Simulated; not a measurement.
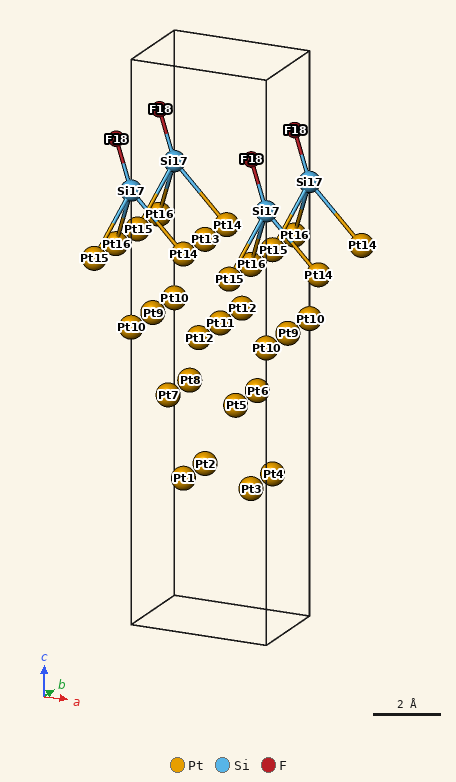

Fig. 1: The starting structure (ball-and-stick view of the cell of the calculation, with the vacuum cut short, seen slightly off an axis; atoms are numbered from 1 in the order of the input). An atom can appear more than once, as a periodic image.

## Run report: Pt16SiF, geometry relaxation (part 1 of 3)

- system: Pt16SiF (slab, 18 atoms in the cell)
- method: DFT PBE, scalar-relativistic, plane waves, PAW, no spin polarisation

The structure derives from an entry of the Crystallography Open Database. The input holds or restrains some coordinates. Forces given for the steps count only the free coordinates. It belongs to a series of runs on one base structure; here: SiF put at a hollow Pt-Pt-Pt site. Figures and captions count atoms from 1; the log counts them from 0 in places.

Input file
```yaml
crystal:
  lattice:
    - [5.6145835605, 0.0, 0.0]
    - [-2.8072917802, 4.862371995, 0.0]
    - [0.0, 0.0, 27.4264324207]
  atoms:
    - { symbol: Pt, position: [0.3333333333, 0.1666666667, 0.3099200023] }
    - { symbol: Pt, position: [0.3333333333, 0.6666666667, 0.3099200023] }
    - { symbol: Pt, position: [0.8333333333, 0.1666666667, 0.3099200023] }
    - { symbol: Pt, position: [0.8333333333, 0.6666666667, 0.3099200023] }
    - { symbol: Pt, position: [0.6666666667, 0.3333333333, 0.393494275] }
    - { symbol: Pt, position: [0.6666666667, 0.8333333333, 0.393494275] }
    - { symbol: Pt, position: [0.1666666667, 0.3333333333, 0.393494275] }
    - { symbol: Pt, position: [0.1666666667, 0.8333333333, 0.393494275] }
    - { symbol: Pt, position: [0.0, 0.5, 0.4760362313] }
    - { symbol: Pt, position: [0.0, 0.0, 0.4760362313] }
    - { symbol: Pt, position: [0.5, 0.5, 0.4760362313] }
    - { symbol: Pt, position: [0.5, 0.0, 0.4760362313] }
    - { symbol: Pt, position: [0.3333333333, 0.6666666667, 0.5598850036] }
    - { symbol: Pt, position: [0.3333333333, 0.1666666667, 0.5598850036] }
    - { symbol: Pt, position: [0.8333333333, 0.6666666667, 0.5598850036] }
    - { symbol: Pt, position: [0.8333333333, 0.1666666667, 0.5598850036] }
    - { symbol: Si, position: [0.0, 0.0, 0.6284320159] }
    - { symbol: F, position: [-0.1005246764, -0.0315094364, 0.6849468398] }
basis:
  ecutwfc: 420
kpoints:
  mp_grid: { grid: [6, 6, 1] }
hamiltonian:
  xc: pbe
scf:
  occupations: { method: gaussian, width: 0.1 }
output:
  forces: true
  eigenvalues: true
relax:
  adjacent_minimum: "off"
  f_tol: 0.03
  max_steps: 70
  constraints: [{ sites: [0, 1, 2, 3, 4, 5, 6, 7] }]
efield:
  axis: 3
  dipole_correction: true
  ramp_width: 0.04
```

Hardware: 4 threads of Arm Neoverse V1, 24 GiB of memory available, shared host.

Launched with:
```bash
dft run input.yaml --threads 4 --pin off --max-ram 10240MiB --backend cpu --events-out ev --progress --plain --runs-dir out
```

Log
```
Engine: dft, aarch64-unknown-linux-gnu
Pseudopotentials: kind: paw
Pseudopotential: Pt, paw, valence charge 18, recommended cutoff 420 eV (normal), Pt.paw
Pseudopotential: Si, paw, valence charge 4, recommended cutoff 420 eV (normal), Si.paw
Pseudopotential: F, paw, valence charge 7, recommended cutoff 420 eV (normal), F.paw
Functional definition: PBE
  parameter kappa = 0.804
  parameter beta = 0.06672455060314922
  exchange = pbe_x(kappa = kappa, mu = beta*pi^2/3)
  correlation = pbe_c(beta = beta)
Crystal: 18 atoms, lattice volume = 748.747 Å³
Basis set: ecut = 420 eV, 14683 PW (Γ), exchange–correlation on 80×80×384 points (8 copies of the dense FFT grid, shifted against one another)
Bands: 180, of which v1, the nominal top of the filled ones, is band 150 counted from 1 (149 counted from 0)
Symmetry: 1 space group operations
Space group: P1 (ITA 1), of the structure as read, at distance tolerance 9.1e-5 Å
k-points: 20 of 36 (time reversal used)
Non-local potential: Pt, projectors of the file, l = 0: 3, l = 1: 2, l = 2: 2, l = 3: 1
Non-local potential: Si, projectors of the file, l = 0: 2, l = 1: 2, l = 2: 2
Non-local potential: F, projectors of the file, l = 0: 2, l = 1: 2, l = 2: 1
PAW form: soft (Blöchl's): semilocal exchange-correlation on the pseudo side does not see the compensation charge
PAW one-centre angular grid: Pt, 590 points (default); XC on 64 Gauss nodes
PAW one-centre angular grid: Si, 110 points (default); XC on 64 Gauss nodes
PAW one-centre angular grid: F, 110 points (default); XC on 64 Gauss nodes
Initial density: superposition of atomic densities (neutral atoms: chi_scale 0, normalization atom), corrected by the library's trained network
Initial wavefunctions: pseudopotential atomic-orbital guess
Functional: x = pbe(κ = 0.804, μ = 0.2195149727645171), c = pbe(β = 0.06672455060314922)
SCF iter   1: F=—  HF=-201809.964730 eV  |F-HF|=—  |Δ(HF+E_count)|=         —  Δρ=8.35e-3  dr2=3.72e0  ethr=1.77e-3  p=0.069 e·Å  D=1.67e-2 V/Å  ΔV_dip=-0.46 eV  dr2_dipole=3.23e-2  V_vac-E_F(+/−)=4.78/5.23 eV  ⟨swp⟩=7.0  Hψ=15117  notcnv=0  defer=199
efield: sawtooth ramp at fractional position 0.9774 (placed from the atoms, in the widest stretch of the axis that holds none; the zero of the levels goes with the place), width 0.0400; the density the first Hamiltonian is built on has a dipole p = 0.069 e·Å; the dipole correction subtracts the counter field D = 1.67e-2 V/Å, which shifts the + side's vacuum level by -0.46 eV against the − side's; the planar-averaged density in the ramp window peaks in size at 8.5e-6 e/Å³
preconditioner: auto → LDOS  [metal: Δε(μ)=0.020 eV  Ē_g=7.462 eV  σ=0.100 eV  W_gap=0.11  n_scr=152 (ndim 8)  ℏωp=17.7 eV  f_vac=0.585  D(μ)=27.58/eV (n_scr^D=202)  β→1.0]
SCF iter   2: F=—  HF=-201809.882896 eV  |F-HF|=—  |Δ(HF+E_count)|=   8.18e-2  Δρ=5.05e-3  dr2=4.02e-1  ethr=1.24e-3  p=0.015 e·Å  D=3.53e-3 V/Å  ΔV_dip=-0.10 eV  dr2_dipole=9.54e-2  V_vac-E_F(+/−)=5.57/5.66 eV  ⟨swp⟩=2.0  Hψ=4215  notcnv=0  defer=377
SCF iter   3: F=—  HF=-201809.852502 eV  |F-HF|=—  |Δ(HF+E_count)|=   3.04e-2  Δρ=2.11e-3  dr2=3.06e-1  ethr=1.35e-4  p=0.036 e·Å  D=8.72e-3 V/Å  ΔV_dip=-0.24 eV  dr2_dipole=2.44e-3  V_vac-E_F(+/−)=5.36/5.60 eV  ⟨swp⟩=2.0  Hψ=5101  notcnv=0  defer=383
SCF iter   4: F=—  HF=-201809.839158 eV  |F-HF|=—  |Δ(HF+E_count)|=   1.33e-2  Δρ=9.00e-4  dr2=1.44e-2  ethr=1.02e-4  p=0.035 e·Å  D=8.56e-3 V/Å  ΔV_dip=-0.23 eV  dr2_dipole=1.72e-3  V_vac-E_F(+/−)=5.46/5.70 eV  ⟨swp⟩=1.7  Hψ=4199  notcnv=0  defer=355
SCF iter   5: F=—  HF=-201809.839446 eV  |F-HF|=—  |Δ(HF+E_count)|=   2.87e-4  Δρ=3.95e-4  dr2=1.68e-3  ethr=4.81e-6  p=0.039 e·Å  D=9.47e-3 V/Å  ΔV_dip=-0.26 eV  dr2_dipole=4.08e-6  V_vac-E_F(+/−)=5.43/5.69 eV  ⟨swp⟩=2.4  Hψ=5180  notcnv=0  defer=332
SCF iter   6: F=—  HF=-201809.839524 eV  |F-HF|=—  |Δ(HF+E_count)|=   7.89e-5  Δρ=1.76e-4  dr2=8.22e-4  ethr=5.63e-7  p=0.040 e·Å  D=9.63e-3 V/Å  ΔV_dip=-0.26 eV  dr2_dipole=4.41e-5  V_vac-E_F(+/−)=5.42/5.68 eV  ⟨swp⟩=2.0  Hψ=4831  notcnv=0  defer=332
SCF iter   7: F=—  HF=-201809.839543 eV  |F-HF|=—  |Δ(HF+E_count)|=   1.86e-5  Δρ=1.11e-4  dr2=2.86e-4  ethr=2.75e-7  p=0.040 e·Å  D=9.60e-3 V/Å  ΔV_dip=-0.26 eV  dr2_dipole=1.64e-5  V_vac-E_F(+/−)=5.41/5.68 eV  ⟨swp⟩=1.8  Hψ=3393  notcnv=0  defer=331
SCF iter   8: F=—  HF=-201809.839548 eV  |F-HF|=—  |Δ(HF+E_count)|=   4.67e-6  Δρ=4.61e-5  dr2=4.20e-5  ethr=9.56e-8  p=0.040 e·Å  D=9.55e-3 V/Å  ΔV_dip=-0.26 eV  dr2_dipole=7.64e-8  V_vac-E_F(+/−)=5.41/5.67 eV  ⟨swp⟩=2.0  Hψ=4375  notcnv=0  defer=331
SCF iter   9: F=-201809.839550 eV  HF=-201809.839552 eV  |F-HF|=1.81e-6  |Δ(HF+E_count)|=   3.78e-6  Δρ=1.78e-5  dr2=6.53e-6  ethr=7.53e-9  p=0.039 e·Å  D=9.54e-3 V/Å  ΔV_dip=-0.26 eV  dr2_dipole=1.42e-7  V_vac-E_F(+/−)=5.41/5.67 eV  ⟨swp⟩=16.9  Hψ=16994  notcnv=0
SCF 1 converged in 9 iterations: F = -201809.839550 eV  dr2 = 6.53e-6
  greatest PAW one-centre occupation: 1.000 electrons in one spin orbital (limit 2), on the Pt atom at site 4 (counted from 0), in its partial waves of l = 0
relax step   1: F+E_penalty+E_count = -201809.83954970 eV  Δ(F+E_penalty+E_count) = +0.000e0 eV  max|allowed force component| = 2.198e0 eV/Å  Δτ_max = 0.0000 Å  (9 SCF iters, dr2 threshold 2.25e-5 eV, accepted)
Initial density: handed on by an earlier stage of this run
Initial wavefunctions: those handed on with the density
iter 1 solved again at ethr=1.36e-4 eV; its pass at ethr=3.10e-3 eV (dr2=4.06e-1 eV) is discarded
SCF iter   1: F=—  HF=-201810.488568 eV  |F-HF|=—  |Δ(HF+E_count)|=         —  Δρ=8.81e-3  dr2=4.14e-1  ethr=1.36e-4  p=0.039 e·Å  D=9.54e-3 V/Å  ΔV_dip=-0.26 eV  dr2_dipole=6.52e-2  V_vac-E_F(+/−)=5.43/5.70 eV  ⟨swp⟩=2.0  Hψ=13210  notcnv=0  defer=395
efield: sawtooth ramp at fractional position 0.9774 (handed on by an earlier solve), width 0.0400; the density the first Hamiltonian is built on has a dipole p = 0.039 e·Å; the dipole correction subtracts the counter field D = 9.54e-3 V/Å, which shifts the + side's vacuum level by -0.26 eV against the − side's; the planar-averaged density in the ramp window peaks in size at 1.3e-6 e/Å³
preconditioner: auto → LDOS  [metal: Δε(μ)=0.037 eV  Ē_g=7.595 eV  σ=0.100 eV  W_gap=0.20  n_scr=152 (ndim 8)  ℏωp=17.7 eV  f_vac=0.587  D(μ)=29.42/eV (n_scr^D=256)  β→1.0]
SCF iter   2: F=—  HF=-201810.489623 eV  |F-HF|=—  |Δ(HF+E_count)|=   1.06e-3  Δρ=4.00e-3  dr2=3.28e-1  ethr=1.36e-4  p=-0.033 e·Å  D=-7.98e-3 V/Å  ΔV_dip=0.22 eV  dr2_dipole=6.06e-3  V_vac-E_F(+/−)=5.92/5.70 eV  ⟨swp⟩=2.7  Hψ=6154  notcnv=0  defer=395
SCF iter   3: F=—  HF=-201810.433335 eV  |F-HF|=—  |Δ(HF+E_count)|=   5.63e-2  Δρ=1.76e-3  dr2=5.73e-2  ethr=1.10e-4  p=-0.016 e·Å  D=-3.92e-3 V/Å  ΔV_dip=0.11 eV  dr2_dipole=1.58e-3  V_vac-E_F(+/−)=5.80/5.70 eV  ⟨swp⟩=2.1  Hψ=7024  notcnv=0  defer=398
SCF iter   4: F=—  HF=-201810.422059 eV  |F-HF|=—  |Δ(HF+E_count)|=   1.13e-2  Δρ=5.20e-4  dr2=5.68e-3  ethr=1.91e-5  p=-0.017 e·Å  D=-4.05e-3 V/Å  ΔV_dip=0.11 eV  dr2_dipole=6.65e-4  V_vac-E_F(+/−)=5.81/5.70 eV  ⟨swp⟩=3.0  Hψ=6379  notcnv=0  defer=398
SCF iter   5: F=—  HF=-201810.421744 eV  |F-HF|=—  |Δ(HF+E_count)|=   3.16e-4  Δρ=2.92e-4  dr2=1.92e-3  ethr=1.90e-6  p=-0.018 e·Å  D=-4.24e-3 V/Å  ΔV_dip=0.12 eV  dr2_dipole=8.56e-5  V_vac-E_F(+/−)=5.81/5.69 eV  ⟨swp⟩=2.0  Hψ=4774  notcnv=0  defer=398
SCF iter   6: F=—  HF=-201810.421659 eV  |F-HF|=—  |Δ(HF+E_count)|=   8.48e-5  Δρ=1.52e-4  dr2=4.47e-4  ethr=6.41e-7  p=-0.018 e·Å  D=-4.29e-3 V/Å  ΔV_dip=0.12 eV  dr2_dipole=2.31e-5  V_vac-E_F(+/−)=5.81/5.70 eV  ⟨swp⟩=2.0  Hψ=3813  notcnv=0  defer=398
SCF iter   7: F=-201810.421642 eV  HF=-201810.421664 eV  |F-HF|=2.18e-5  |Δ(HF+E_count)|=   4.75e-6  Δρ=4.67e-5  dr2=3.10e-5  ethr=3.34e-8  p=-0.018 e·Å  D=-4.28e-3 V/Å  ΔV_dip=0.12 eV  dr2_dipole=8.41e-7  V_vac-E_F(+/−)=5.81/5.69 eV  ⟨swp⟩=15.7  Hψ=19071  notcnv=0
SCF 2 converged in 7 iterations: F = -201810.421642 eV  dr2 = 3.10e-5
[... from here on the iterations of each SCF are left out, up to the last one ...]
relax step   2: F+E_penalty+E_count = -201810.42164175 eV  Δ(F+E_penalty+E_count) = -5.821e-1 eV  max|allowed force component| = 1.233e0 eV/Å  Δτ_max = 0.1938 Å  (7 SCF iters, dr2 threshold 1.00e-4 eV, accepted)
efield: sawtooth ramp at fractional position 0.9774 (handed on by an earlier solve), width 0.0400; the density the first Hamiltonian is built on has a dipole p = -0.018 e·Å; the dipole correction subtracts the counter field D = -4.28e-3 V/Å, which shifts the + side's vacuum level by +0.12 eV against the − side's; the planar-averaged density in the ramp window peaks in size at 9.8e-7 e/Å³
preconditioner: auto → LDOS  [metal: Δε(μ)=0.037 eV  Ē_g=7.669 eV  σ=0.100 eV  W_gap=0.21  n_scr=152 (ndim 8)  ℏωp=17.7 eV  f_vac=0.588  D(μ)=29.73/eV (n_scr^D=268)  β→1.0]
SCF 3 converged in 6 iterations: F = -201810.484687 eV  dr2 = 7.53e-5
relax step   3: F+E_penalty+E_count = -201810.48468710 eV  Δ(F+E_penalty+E_count) = -6.305e-2 eV  max|allowed force component| = 1.730e0 eV/Å  Δτ_max = 0.1944 Å  (6 SCF iters, dr2 threshold 9.51e-5 eV, accepted)
efield: sawtooth ramp at fractional position 0.9774 (handed on by an earlier solve), width 0.0400; the density the first Hamiltonian is built on has a dipole p = -0.036 e·Å; the dipole correction subtracts the counter field D = -8.67e-3 V/Å, which shifts the + side's vacuum level by +0.24 eV against the − side's; the planar-averaged density in the ramp window peaks in size at 1.5e-6 e/Å³
preconditioner: auto → LDOS  [metal: Δε(μ)=0.042 eV  Ē_g=7.690 eV  σ=0.100 eV  W_gap=0.23  n_scr=152 (ndim 8)  ℏωp=17.7 eV  f_vac=0.588  D(μ)=30.12/eV (n_scr^D=268)  β→1.0]
SCF 4 converged in 5 iterations: F = -201810.522342 eV  dr2 = 2.08e-5
relax step   4: F+E_penalty+E_count = -201810.52234224 eV  Δ(F+E_penalty+E_count) = -3.766e-2 eV  max|allowed force component| = 2.273e-1 eV/Å  Δτ_max = 0.0464 Å  (5 SCF iters, dr2 threshold 1.00e-4 eV, accepted)
efield: sawtooth ramp at fractional position 0.9774 (handed on by an earlier solve), width 0.0400; the density the first Hamiltonian is built on has a dipole p = -0.000 e·Å; the dipole correction subtracts the counter field D = -7.69e-5 V/Å, which shifts the + side's vacuum level by +0.00 eV against the − side's; the planar-averaged density in the ramp window peaks in size at 1.6e-6 e/Å³
preconditioner: auto → LDOS  [metal: Δε(μ)=0.043 eV  Ē_g=7.672 eV  σ=0.100 eV  W_gap=0.24  n_scr=152 (ndim 8)  ℏωp=17.7 eV  f_vac=0.588  D(μ)=30.06/eV (n_scr^D=268)  β→1.0]
SCF 5 converged in 7 iterations: F = -201810.526181 eV  dr2 = 9.67e-7
relax step   5: F+E_penalty+E_count = -201810.52618073 eV  Δ(F+E_penalty+E_count) = -3.838e-3 eV  max|allowed force component| = 3.872e-2 eV/Å  Δτ_max = 0.0684 Å  (7 SCF iters, dr2 threshold 3.23e-6 eV, accepted)
SCF iter   1: F=—  HF=-201810.525736 eV  |F-HF|=—  |Δ(HF+E_count)|=         —  Δρ=7.07e-4  dr2=1.57e-3  ethr=8.33e-6  p=0.003 e·Å  D=6.41e-4 V/Å  ΔV_dip=-0.02 eV  dr2_dipole=8.30e-6  V_vac-E_F(+/−)=5.68/5.70 eV  ⟨swp⟩=3.0  Hψ=7138  notcnv=0  defer=388
efield: sawtooth ramp at fractional position 0.9774 (handed on by an earlier solve), width 0.0400; the density the first Hamiltonian is built on has a dipole p = 0.003 e·Å; the dipole correction subtracts the counter field D = 6.41e-4 V/Å, which shifts the + side's vacuum level by -0.02 eV against the − side's; the planar-averaged density in the ramp window peaks in size at 1.5e-6 e/Å³
preconditioner: auto → LDOS  [metal: Δε(μ)=0.043 eV  Ē_g=7.671 eV  σ=0.100 eV  W_gap=0.24  n_scr=152 (ndim 8)  ℏωp=17.7 eV  f_vac=0.588  D(μ)=30.01/eV (n_scr^D=268)  β→1.0]
SCF iter   2: F=—  HF=-201810.525647 eV  |F-HF|=—  |Δ(HF+E_count)|=   8.87e-5  Δρ=2.24e-4  dr2=5.25e-4  ethr=5.26e-7  p=0.003 e·Å  D=6.47e-4 V/Å  ΔV_dip=-0.02 eV  dr2_dipole=2.38e-7  V_vac-E_F(+/−)=5.68/5.70 eV  ⟨swp⟩=3.0  Hψ=7134  notcnv=0  defer=389
SCF iter   3: F=—  HF=-201810.525508 eV  |F-HF|=—  |Δ(HF+E_count)|=   1.39e-4  Δρ=8.79e-5  dr2=1.07e-4  ethr=1.76e-7  p=0.003 e·Å  D=6.08e-4 V/Å  ΔV_dip=-0.02 eV  dr2_dipole=5.87e-7  V_vac-E_F(+/−)=5.68/5.70 eV  ⟨swp⟩=2.8  Hψ=6626  notcnv=0  defer=389
SCF iter   4: F=—  HF=-201810.525481 eV  |F-HF|=—  |Δ(HF+E_count)|=   2.71e-5  Δρ=2.60e-5  dr2=8.64e-6  ethr=3.59e-8  p=0.002 e·Å  D=6.00e-4 V/Å  ΔV_dip=-0.02 eV  dr2_dipole=9.26e-8  V_vac-E_F(+/−)=5.68/5.70 eV  ⟨swp⟩=2.6  Hψ=6297  notcnv=0  defer=389
SCF iter   5: F=—  HF=-201810.526767 eV  |F-HF|=—  |Δ(HF+E_count)|=   1.29e-3  Δρ=1.20e-5  dr2=2.29e-6  ethr=2.89e-9  p=0.002 e·Å  D=6.03e-4 V/Å  ΔV_dip=-0.02 eV  dr2_dipole=3.51e-8  V_vac-E_F(+/−)=5.68/5.70 eV  ⟨swp⟩=3.0  Hψ=6641  notcnv=0  defer=389
SCF iter   6: F=—  HF=-201810.526767 eV  |F-HF|=—  |Δ(HF+E_count)|=   3.17e-7  Δρ=6.40e-6  dr2=7.22e-7  ethr=7.65e-10  p=0.003 e·Å  D=6.06e-4 V/Å  ΔV_dip=-0.02 eV  dr2_dipole=7.55e-9  V_vac-E_F(+/−)=5.68/5.70 eV  ⟨swp⟩=2.1  Hψ=4820  notcnv=0  defer=389
SCF iter   7: F=—  HF=-201810.526767 eV  |F-HF|=—  |Δ(HF+E_count)|=   2.54e-7  Δρ=2.98e-6  dr2=1.48e-7  ethr=2.42e-10  p=0.003 e·Å  D=6.06e-4 V/Å  ΔV_dip=-0.02 eV  dr2_dipole=2.90e-10  V_vac-E_F(+/−)=5.68/5.70 eV  ⟨swp⟩=2.0  Hψ=4772  notcnv=0  defer=389
SCF iter   8: F=-201810.526767 eV  HF=-201810.526767 eV  |F-HF|=2.40e-8  |Δ(HF+E_count)|=   7.49e-8  Δρ=1.50e-6  dr2=3.20e-8  ethr=3.34e-11  p=0.003 e·Å  D=6.05e-4 V/Å  ΔV_dip=-0.02 eV  dr2_dipole=4.11e-13  V_vac-E_F(+/−)=5.68/5.70 eV  ⟨swp⟩=12.4  Hψ=15405  notcnv=0
SCF 6 converged in 8 iterations: F = -201810.526767 eV  dr2 = 3.20e-8
relax step   6: F+E_penalty+E_count = -201810.52676742 eV  Δ(F+E_penalty+E_count) = -5.867e-4 eV  max|allowed force component| = 2.840e-3 eV/Å  Δτ_max = 0.0193 Å  (8 SCF iters, accepted)
```

Run time: the PBE relaxation behind this (18 atoms in its input) took 10 min (wall time) on 4 threads of Arm Neoverse V1. The machine was shared, and the program was a development build.
